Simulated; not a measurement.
# ²⁷Al MAS NMR of AlPO₄ at two fields

Berlinite (AlPO₄), space group P3₂21, No. 154. The field gradients at the nuclei come from a PBEsol calculation by the program. ²⁷Al has spin 5/2. Drawn is its central transition under fast spinning, to second order in the quadrupolar coupling, with 0.25 ppm of broadening; dotted lines mark the isotropic shift.

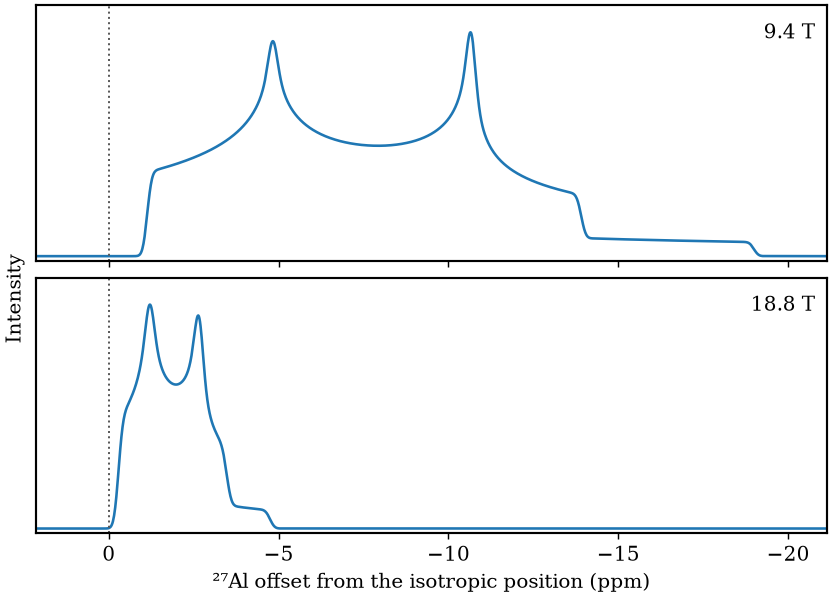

| site | neighbours | atoms in the computed cell | C_Q (MHz) | η |
| --- | --- | --- | --- | --- |
| Al | four O at 1.74 to 1.75 Å | 3 | 3.68 | 0.35 |

One site gives one such line: its steps and horns come from crystallites in all orientations, not from several sites. The second-order effect pulls the line to the right of its isotropic position, the centre of gravity of Al by 7.7 ppm at 9.4 T and by 1.9 ppm at 18.8 T. In ppm it falls with the square of the field, so the width shrinks by the same factor, 4.0.

Cost of the run (SCF and fields at the nuclei, PBEsol, AlPO4, 18 atoms, k-mesh 4×4×2, cutoff 420 eV): 1.2 s of wall time on 8 threads of Arm Neoverse V2, shared host.
